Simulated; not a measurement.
## Optical response of PbSe (Clausthalite)

Aim: the dielectric function of PbSe (Clausthalite), and the optical constants that follow from it.

Method: DFT, PBE, plane-wave PAW, default files, scalar-relativistic, independent-particle optical response without local fields.

**What experiment says.**

“Multiple valence bands convergence and strong phonon scattering lead to high thermoelectric performance in p-type PbSe” (2022, pmc:9296461) reports for PbSe, cubic rock salt, by infrared diffuse reflectance (undoped, melt-grown polycrystalline PbSe, 300 K): band gap (optical gap from Kubelka-Munk analysis) about 0.24 eV [optical gap from Kubelka-Munk diffuse reflectance of a polycrystalline sample …].

### Step 1. Starting point

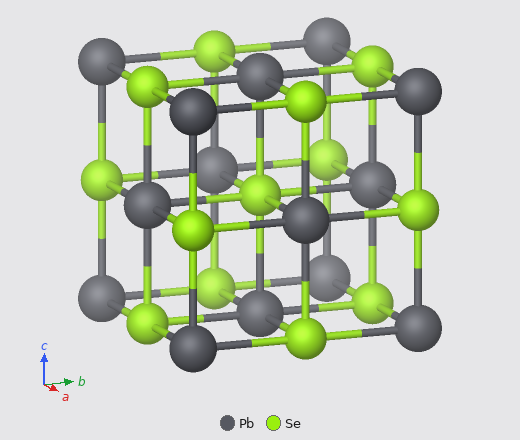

The cell as given, slightly off an axis (lead dark grey, selenium green). This picture shows the conventional cell, with its axes. Some periodic images of atoms are drawn too.

### Step 2. Ground state and bands

First the ground state: is it a metal or has it a gap?

This step: DFT, PBE, plane-wave PAW, default files, scalar-relativistic, ground state.

Input file input.yaml:

```yaml
crystal:
  lattice:
    - [0.0, 3.06065, 3.06065]
    - [3.06065, 0.0, 3.06065]
    - [3.06065, 3.06065, 0.0]
  atoms:
    - { symbol: Pb, position: [0.0, 0.0, 0.0] }
    - { symbol: Se, position: [0.5, 0.5, 0.5] }
kpoints:
  mp_grid: { grid: [7, 7, 7] }
  band_path:
    path:
      - [[0.0, 0.0, 0.0], [0.5, 0.0, 0.5], [0.5, 0.25, 0.75], [0.375, 0.375, 0.75], [0.0, 0.0, 0.0], [0.5, 0.5, 0.5], [0.625, 0.25, 0.625], [0.5, 0.25, 0.75], [0.5, 0.5, 0.5], [0.375, 0.375, 0.75]]
      - [[0.625, 0.25, 0.625], [0.5, 0.0, 0.5]]
    npoints: 5
scf:
  occupations: { method: fermi_dirac, width: 0.05 }
  n_extra_bands: 6
hamiltonian:
  xc: pbe
  pseudopotentials: { kind: paw }
output:
  forces: true
  stress: true
  populations: true
  write_bands: true
```

On the command line:

```console
> dft run input.yaml --threads 4 --pin off --max-ram 8192MiB --backend cpu --events-out ev --progress --plain --runs-dir out
```

Numbers of over 12 decimals in the logs are rounded to 6 here.

Log:

```text
scf.n_extra_bands = 6 over 15 filled bands (N_el = 30.0): the run solves 21 bands
Engine: dft, x86_64-unknown-linux-gnu
Pseudopotentials: kind: paw
Pseudopotential: Pb, paw, valence charge 14, recommended cutoff 420 eV (normal), Pb.paw
Pseudopotential: Se, paw, valence charge 16, recommended cutoff 420 eV (normal), Se.paw
Functional definition: PBE
  parameter kappa = 0.804
  parameter beta = 0.066725
  exchange = pbe_x(kappa = kappa, mu = beta*pi^2/3)
  correlation = pbe_c(beta = beta)
Crystal: 2 atoms, lattice volume = 57.342 Å³
Basis set: ecut = 420 eV, 1139 PW (Γ), exchange–correlation on 60×60×60 points (8 copies of the dense FFT grid, shifted against one another)
Bands: 21, of which v1, the nominal top of the filled ones, is band 15 counted from 1 (14 counted from 0)
Symmetry: 48 space group operations
Space group: Fm-3m (ITA 225), of the structure as read, at distance tolerance 3.9e-5 Å
k-points: 20 of 343
Non-local potential: Pb, projectors of the file, l = 0: 2, l = 1: 2, l = 2: 2, l = 3: 2
Non-local potential: Se, projectors of the file, l = 0: 2, l = 1: 2, l = 2: 3, l = 3: 1
PAW form: soft (Blöchl's): semilocal exchange-correlation on the pseudo side does not see the compensation charge
PAW one-centre angular grid: Pb, 590 points (default); XC on 64 Gauss nodes
PAW one-centre angular grid: Se, 590 points (default); XC on 64 Gauss nodes
Initial density: superposition of atomic densities (neutral atoms: chi_scale 0, normalization atom), corrected by the library's trained network
Initial wavefunctions: pseudopotential atomic-orbital guess
Functional: x = pbe(κ = 0.804, μ = 0.219515), c = pbe(β = 0.066725)
SCF iter   1: F=—  HF=-17376.605640 eV  |F-HF|=—  |Δ(HF+E_count)|=         —  Δρ=5.34e-4  dr2=1.65e-4  ethr=1.77e-3  ⟨swp⟩=6.3  Hψ=2080  notcnv=0  defer=1
preconditioner: auto → none  [insulator: Δε(μ)=0.862 eV  Ē_g=17.130 eV  σ=0.050 eV  W_gap=1.00  n_scr=14 (ndim 8)  ℏωp=21.9 eV  f_vac=0.019  D(μ)=0.00/eV (n_scr^D=0)  ε∞_Penn≈2.6]
SCF iter   2: F=—  HF=-17376.604836 eV  |F-HF|=—  |Δ(HF+E_count)|=   8.04e-4  Δρ=3.49e-4  dr2=4.29e-5  ethr=5.50e-7  ⟨swp⟩=2.4  Hψ=902  notcnv=0  defer=4
SCF iter   3: F=—  HF=-17376.604836 eV  |F-HF|=—  |Δ(HF+E_count)|=   5.09e-7  Δρ=1.84e-4  dr2=9.39e-6  ethr=1.43e-7  ⟨swp⟩=2.0  Hψ=645  notcnv=0  defer=4
SCF iter   4: F=—  HF=-17376.604855 eV  |F-HF|=—  |Δ(HF+E_count)|=   1.93e-5  Δρ=4.53e-5  dr2=1.49e-6  ethr=3.13e-8  ⟨swp⟩=2.0  Hψ=688  notcnv=0  defer=4
SCF iter   5: F=—  HF=-17376.604854 eV  |F-HF|=—  |Δ(HF+E_count)|=   6.84e-7  Δρ=1.67e-5  dr2=2.25e-7  ethr=4.95e-9  ⟨swp⟩=2.3  Hψ=632  notcnv=0  defer=4
SCF iter   6: F=-17376.604854 eV  HF=-17376.604854 eV  |F-HF|=9.70e-8  |Δ(HF+E_count)|=   9.24e-8  Δρ=9.99e-6  dr2=7.48e-8  ethr=3.33e-10  ⟨swp⟩=7.5  Hψ=1807  notcnv=0
SCF 1 converged in 6 iterations: F = -17376.604854 eV  dr2 = 7.48e-8
  greatest PAW one-centre occupation: 1.000 electrons in one spin orbital (limit 2), on the Se atom at site 1 (counted from 0), in its partial waves of l = 2
NSCF: frozen V_eff on 52 k-points
SCF converged after 6 iterations
Free energy (F): -17376.604854 eV
Harris-Foulkes:  -17376.604854 eV  (|F-HF|=9.70e-8)
Internal energy: -17376.604845 eV  (E = F + TS)
E sigma→0 (E₀):  -17376.604850 eV
Entropy (-TS):   -0.000009 eV (-0.004 meV/atom)
Fermi energy:    9.214992 eV
--- Per-component energies (eV) ---
  E_band       = -425.170182
  E_kinetic    = 406.250990
  E_local      = -3527.465328  (includes V_loc(G=0)·N_el)
  E_nonlocal   = -245.929610
  E_hartree    = 1642.770568
  E_xc         = -325.829937
  E_vxc        = -231.545679  (∫ρ·V_xc dr)
  E_paw        = -12314.693767  (= ΣΔE_a)
  E_vpaw       = -112.004724  (= ΣTr[D̂ρ^β])
  E_aug_tail   = -0.000502  (compensation charges beyond the density's cutoff)
  E_ewald      = -3011.707258
  E_smearing   = -0.000009  (= −TS)
  E_closure    = -0.000000  (closes the sum)
  Σ components = -17376.604854   (vs F -17376.604854, Δ=0.00e0)
--- Forces (eV/Å), atoms counted from 1 ---
  atom   1  Pb    -0.00000000    -0.00000000    -0.00000000
  atom   2  Se     0.00000000    -0.00000000    -0.00000000
  max |Σ_I F_I| component: 1.77e-30 eV/Å
--- Stress (GPa, compression-positive) ---
        2.377180      -0.000000      -0.000000
        0.000000       2.377180       0.000000
        0.000000       0.000000       2.377180
  P = ⅓ Tr σ = 2.3772 GPa (23.772 kbar)
--- Band table (eV; the first three rows and the last of 20) ---
  k-point 0: bands = [... 11 lower, 2.7318, 7.1460, 7.1460, 7.1460, 13.7409, 13.7409, 13.7409, 15.5502, ... 2 higher]
  k-point 1: bands = [... 11 lower, 2.2293, 7.1995, 7.1995, 7.4962, 12.4563, 12.9068, 12.9068, 15.3536, ... 2 higher]
  k-point 2: bands = [... 11 lower, 1.2000, 7.3521, 7.3521, 8.1442, 10.8200, 11.6517, 11.6517, 15.7589, ... 2 higher]
  k-point 19: bands = [... 11 lower, 0.9426, 4.6794, 5.3444, 7.9615, 11.1146, 13.5521, 14.1538, 16.0022, ... 2 higher]
--- Löwdin populations: 2 sites ---
  site symbol       q [e]
     0     Pb     13.5616
     1     Se     16.3840
  spilling = 0.001812 (of n_electrons = 30.000000)
```

Run time: 0.99 s. Hardware: 4 threads of Intel Xeon Platinum 8259CL at 2.50GHz (Skylake/Cascade Lake), shared host; peak memory 0.4 GiB.

Read-outs, printed or worked out from the files:

* free energy: -17376.6049 eV
* Fermi energy: 9.215 eV
* gap by band count: 0.8614 eV
* electrons: 30
* symmetry operations: 48
* pressure: 2.377 GPa
* volume: 57.34 Å³
* gap on the path: 0.2871 eV
* least direct gap on the path: 0.2871 eV

There is a gap, 0.29 eV on the path, so no carriers' term is needed. The cell is left with a pressure of 2.4 GPa, as it stands unrelaxed at this level.

The electronic bands at the labelled points (eV, zero at the Fermi level; v1 is the highest filled band, c1 the lowest empty one):

```csv
point,v4,v3,v2,v1,c1,c2,c3,c4
Γ,-6.48,-2.07,-2.07,-2.07,4.53,4.53,4.53,6.33
X,-7.56,-5.17,-3.42,-3.42,3.51,5.42,5.42,5.86
W,-8.19,-4.42,-4.42,-0.98,1.70,4.76,4.76,7.54
K,-8.21,-4.76,-2.92,-2.58,3.20,3.83,5.25,5.64
Γ,-6.48,-2.07,-2.07,-2.07,4.53,4.53,4.53,6.33
L,-8.98,-1.66,-1.66,-0.18,0.10,1.51,1.51,8.36
U,-8.21,-4.76,-2.92,-2.58,3.20,3.83,5.25,5.64
W,-8.19,-4.42,-4.42,-0.98,1.70,4.76,4.76,7.54
L,-8.98,-1.66,-1.66,-0.18,0.10,1.51,1.51,8.36
K,-8.21,-4.76,-2.92,-2.58,3.20,3.83,5.25,5.64
jump to U,-8.21,-4.76,-2.92,-2.58,3.20,3.83,5.25,5.64
X,-7.56,-5.17,-3.42,-3.42,3.51,5.42,5.42,5.86
```

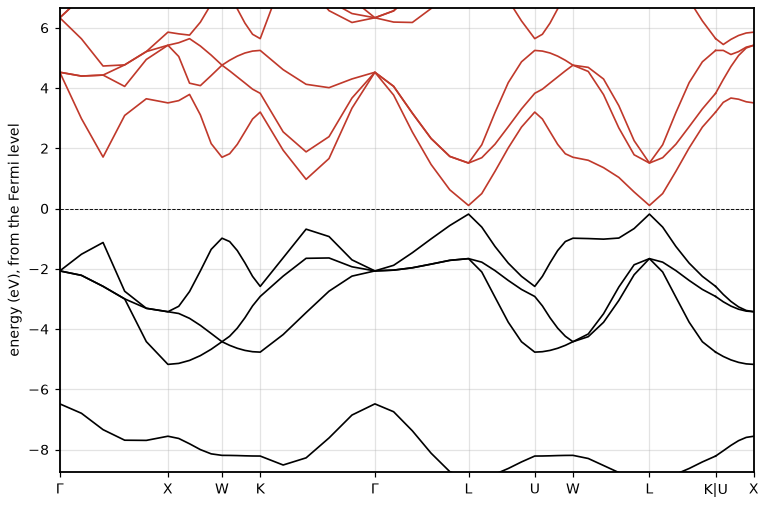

Electronic bands along the path; lines of filled and empty bands in two colours.

### Step 3. Spectrum

The spectrum is a sum over vertical transitions between filled and empty bands at the fixed density, so many empty bands are needed.

This step: DFT, PBE, plane-wave PAW, default files, scalar-relativistic, independent-particle optical response without local fields.

input.yaml, the sections that differ from step 2:

```yaml
kpoints:
  mp_grid: { grid: [7, 7, 7] }
scf:
  occupations: { method: gaussian, width: 0.02 }
output:
  optics:
    e_range: [0, 14]
    de: 0.05
    sigma: 0.1
    nscf_kmesh: { grid: [6, 6, 6] }
    bands: { spectra_wanted_up_to: 14 }
# crystal, hamiltonian: as in step 2
```

Log:

```text
[...]
Crystal: 2 atoms, lattice volume = 57.342 Å³
Basis set: ecut = 420 eV, 1139 PW (Γ)
Bands: 19, of which v1, the nominal top of the filled ones, is band 15 counted from 1 (14 counted from 0)
Symmetry: 48 space group operations
[...]
k-points: 20 of 343
[...]
SCF iter   1: F=—  HF=-17376.605459 eV  |F-HF|=—  |Δ(HF+E_count)|=         —  Δρ=5.22e-4  dr2=1.43e-4  ethr=1.77e-3  ⟨swp⟩=6.2  Hψ=1841  notcnv=0
[...]
SCF iter   8: F=-17376.604855 eV  HF=-17376.604855 eV  |F-HF|=0.00e0  |Δ(HF+E_count)|=  8.00e-10  Δρ=6.52e-8  dr2=1.90e-12  ethr=1.00e-12  ⟨swp⟩=2.0  Hψ=1395  notcnv=0
SCF 1 converged in 8 iterations: F = -17376.604855 eV  dr2 = 1.90e-12
[...]
NSCF: frozen V_eff on 16 k-points
[...]
output.optics: what the bands over the 35 summed would add to eps1, eps2 and the energy-loss function is held between a lower and an upper bound (8 Lanczos steps). eps1, eps2 and their loss function (loss_summed_bands) are given on every row as the summed bands alone make them. Along an axis, on a row where the two bounds hold the loss function to about 1 % of the greater of itself and 0.5 % of |1/eps|, its cell (loss_completed) is given, with the completed eps1 and eps2 that it is formed of (a cell that is left empty reads nan in the table and null in the record). The two bounds hold it so along every axis on all 281 rows up to 14.000 eV. [rest of the remark cut]
SCF converged after 8 iterations
Free energy (F): -17376.604855 eV
[...]
Internal energy: -17376.604855 eV  (E = F + TS)
E sigma→0 (E₀):  -17376.604855 eV
Fermi energy:    9.211750 eV
[...]
--- Band table (eV; the first three rows and the last of 20) ---
  k-point 0: bands = [... 11 lower, 2.7320, 7.1460, 7.1460, 7.1460, 13.7410, 13.7410, 13.7410, 15.5503]
  k-point 1: bands = [... 11 lower, 2.2295, 7.1996, 7.1996, 7.4963, 12.4564, 12.9069, 12.9069, 15.3537]
  k-point 2: bands = [... 11 lower, 1.2002, 7.3522, 7.3522, 8.1443, 10.8201, 11.6518, 11.6518, 15.7589]
  k-point 19: bands = [... 11 lower, 0.9428, 4.6795, 5.3444, 7.9616, 11.1147, 13.5522, 14.1539, 16.0023]
```

Run time: 4.2 s. Hardware: 4 threads; peak memory 0.66 GiB; 14 s of CPU time.

Read-outs, printed or worked out from the files:

* electronic dielectric constant ε∞, mean over x, y and z (by symmetry where fewer were run): 22.87
* absorption onset, first axis (α over 10⁴ cm⁻¹, or the direct gap if that lies higher): 0.5434 eV
* main peak of Im epsilon, first axis: 2.537 eV
* photocurrent from vertical transitions in a film 500 nm thick on a perfect mirror (two passes), AM1.5G, no front reflection, all carriers collected: 64.31 mA/cm²
* least direct gap on the mesh: 0.2870 eV
* bands summed: 35
* spectra valid up to: 22.16 eV
* program's estimate of the k-sum error in Im epsilon: 0.84 %
* electrons in the f-sum: 16.04

The Im ε, any direction has structure finer than the step of the table below, so its rows give means over 1 eV, whole bins alone (the curve runs from 0 to 14 eV). Peaks (eV: height): 2.5: 52.3.

The Im ε, any direction by photon energy; means over each step:

| photon energy (eV) | Im ε, any direction |
| --- | --- |
| 1 | 4.90 |
| 2 | 27.5 |
| 3 | 29.3 |
| 4 | 8.80 |
| 5 | 3.57 |
| 6 | 2.60 |
| 7 | 3.10 |
| 8 | 3.79 |
| 9 | 2.42 |
| 10 | 2.04 |
| 11 | 1.53 |
| 12 | 1.16 |
| 13 | 0.812 |

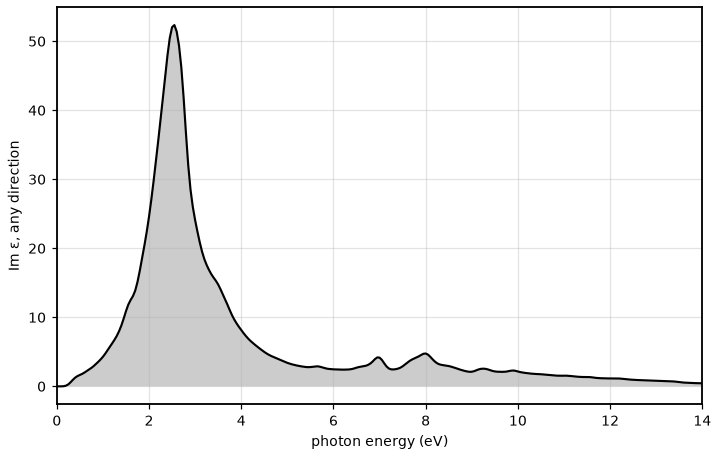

Im ε, any direction against photon energy.

Table of Re ε, any direction by photon energy:

```csv
photon energy (eV),"Re ε, any direction"
0,22.9
1,26.7
2,34.2
3,-14.4
4,-9.15
5,-4.27
6,-1.48
7,-0.844
8,-0.948
9,-0.914
10,-1.11
11,-0.825
12,-0.663
13,-0.531
14,-0.238
```

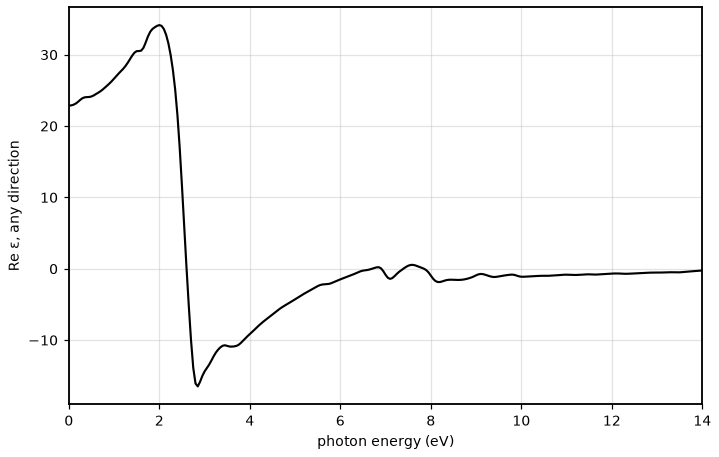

Re ε, any direction against photon energy.

Values under 1 per cm are given as 1. Table of absorption coefficient, any direction by photon energy:

```
photon energy (eV)  absorption coefficient, any direction (1/cm)
              0.00                                             1
              1.00                                         41966
              2.00                                         4.0e5
              3.00                                         1.4e6
              4.00                                         1.3e6
              5.00                                         1.1e6
              6.00                                         9.0e5
              7.00                                         1.1e6
              8.00                                         1.4e6
              9.00                                         1.2e6
             10.00                                         1.3e6
             11.00                                         1.3e6
             12.00                                         1.2e6
             13.00                                         1.1e6
             14.00                                         8.7e5
```

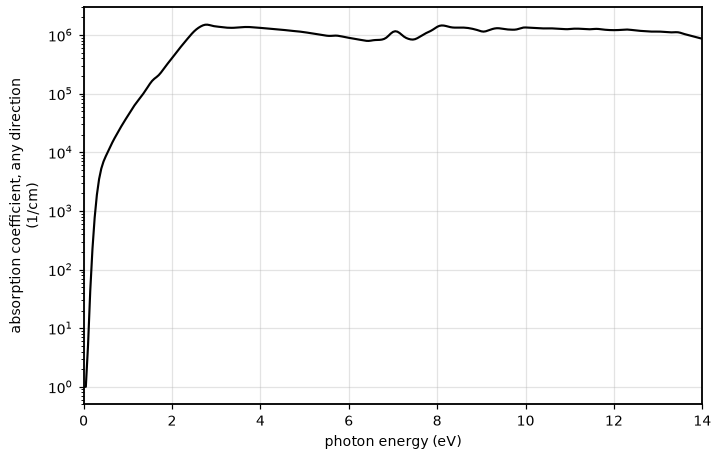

Absorption coefficient, any direction, plotted against photon energy.

The refractive index n and extinction k by photon energy:

```csv
photon energy (eV),n,k
0,4.78,0
1,5.18,0.414
2,6.17,1.99
3,2.61,4.61
4,1.25,3.27
5,0.772,2.21
6,0.836,1.48
7,1.30,1.60
8,1.40,1.70
9,0.835,1.27
10,0.811,1.33
11,0.682,1.14
12,0.577,0.998
13,0.477,0.871
14,0.366,0.610
```

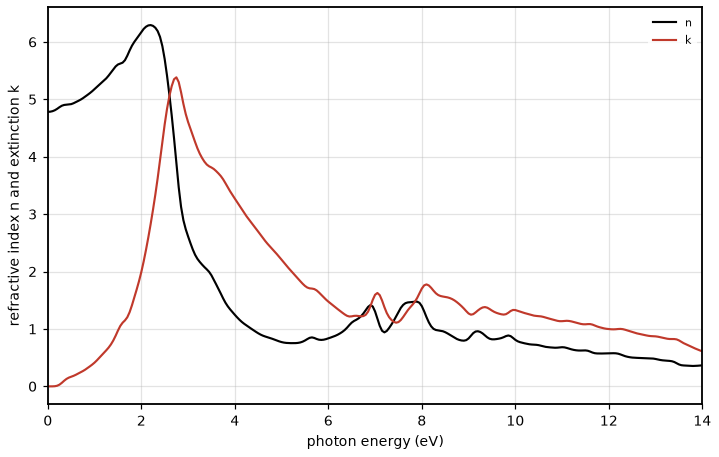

Refractive index n and extinction k against photon energy.

Loss function −Im 1/ε at q → 0, any direction against energy loss; read off at these points:

```csv
energy loss (eV),"loss function −Im 1/ε at q → 0, any direction"
0.00,0
0.50,0.00282
1.00,0.00588
1.50,0.0104
2.00,0.0139
2.50,0.0183
3.00,0.0306
3.50,0.0441
4.00,0.0543
4.50,0.0756
5.00,0.114
5.50,0.204
6.00,0.298
6.40,0.385
6.50,0.366
7.00,0.231
7.35,0.399
7.50,0.337
8.00,0.202
8.50,0.267
9.00,0.398
9.50,0.371
10.00,0.366
10.50,0.433
11.00,0.503
11.50,0.555
12.00,0.652
12.50,0.721
13.00,0.854
13.50,0.987
14.00,1.74
```

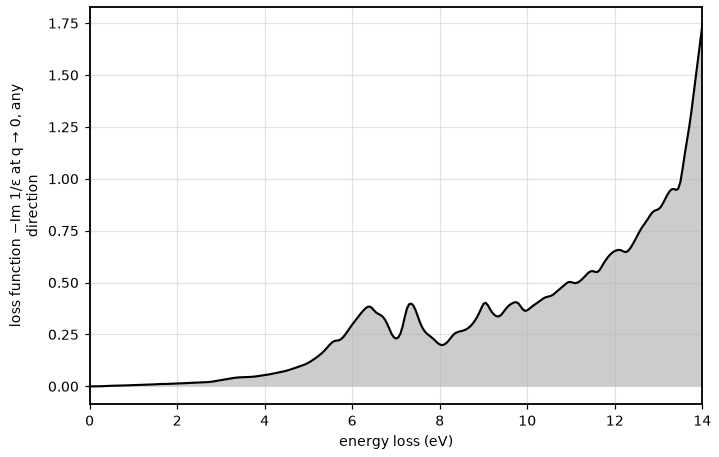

Loss function −Im 1/ε at q → 0, any direction, plotted against energy loss.

At chosen wavelengths:

```
wavelength (nm)     n      k  R (%)     1/α
           1550  5.05  0.291   44.9  423 nm
            800  5.62  1.052   50.0   60 nm
            532  6.21  3.516   61.4   12 nm
            450  3.84  5.376   70.6  6.7 nm
            405  2.47  4.463   69.1  7.2 nm
            365  2.04  3.868   66.3  7.5 nm
            248  0.77  2.208   61.5  8.9 nm
```

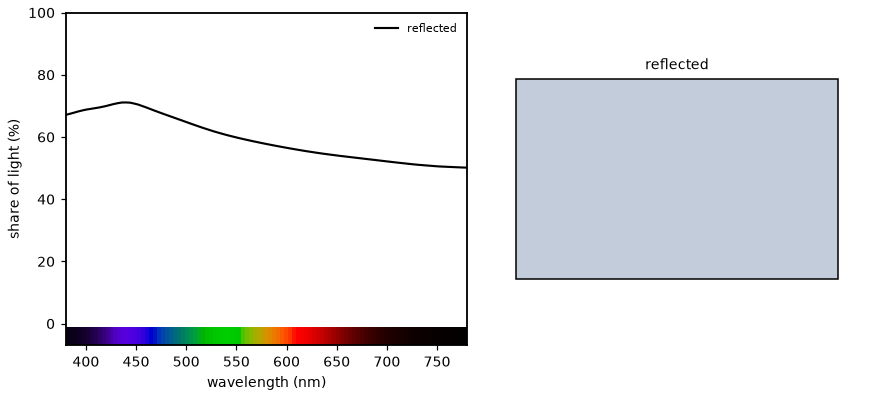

Light reflected across the visible range, with the colour that it makes of daylight (sRGB).

A polished face would reflect 60 % of daylight and look faintly blue (CIE x = 0.295, y = 0.312 under D65).

The f-sum over the summed bands holds 16.0 of the cell's 30 electrons outside the frozen cores, 22 of which lie in bands more than 12 eV below the Fermi level, whose transitions come at higher energies. Up to 14 eV the strength has a mean oscillator energy of 3.2 eV, well above the main peak, so higher transitions carry much of it.

### Step 4. What came out

| Quantity | Value |
| --- | --- |
| gap on the path | 0.287 eV |
| least direct gap on the path | 0.287 eV |
| electronic dielectric constant ε∞, mean over x, y and z (by symmetry where fewer were run) (independent particles) | 22.9 |
| absorption onset, first axis (α over 10⁴ cm⁻¹, or the direct gap if that lies higher) | 0.543 eV |
| main peak of Im epsilon, first axis | 2.54 eV |
| photocurrent from vertical transitions in a film 500 nm thick on a perfect mirror (two passes), AM1.5G, no front reflection, all carriers collected | 64.3 mA/cm² |

In words: At this level (PBE, independent particles) PbSe has ε∞ = 22.9 and n = 5.05 at 1550 nm; absorption sets in near 0.5 eV, and Im ε peaks at 2.5 eV. The gap on the path is direct, 0.29 eV. The absorption coefficient passes 10⁴ cm⁻¹ at 0.54 eV, in the infrared, so it absorbs across the visible. Distinct maxima of Im ε, read by a parabola through the highest points, lie at 2.54 eV (52) and 7.99 eV (4.8). The f-sum over the summed bands holds 16.0 of the cell's 30 electrons outside the frozen cores, 22 of which lie in bands more than 12 eV below the Fermi level, whose transitions come at higher energies. Up to 14 eV the strength has a mean oscillator energy of 3.2 eV, well above the main peak, so higher transitions carry much of it. A polished face would reflect 60 % of daylight and look faintly blue (CIE x = 0.295, y = 0.312 under D65). Excitons and phonon-assisted transitions are missing, and so are local fields; PBE gaps are as a rule too small, which pulls the onset down and ε∞ up, while the missing spin-orbit coupling works the other way with such heavy atoms. In the base run ε includes the program's bounded estimate of what the bands above those summed add. Spin-orbit coupling is left out although heavy atoms are present.

Computed beside measured:

| quantity | measured | PBE |
| --- | --- | --- |
| band gap (least gap) (eV) | 0.24 | 0.29 (+0.05 eV) |

Measured values from pmc:9296461 (2022).

Verdict: The band gap is off by +0.05 eV. An optical gap can lie under the band gap by the exciton's binding. Spin-orbit coupling, left out here, can change the gap with such heavy elements. Zero-point and thermal motion shift the measured gap. No cell relaxation is part of this session.

[Logs are printed without paths, hosts, clocks, repeated set-up lines and the standing remarks that a program may print on its own settings, such as how far it seeks lower states.]

[Hosts, paths, dates, database ids (printed as entryN), source tags and the programs' standing remarks are cut or masked in the printed files.]
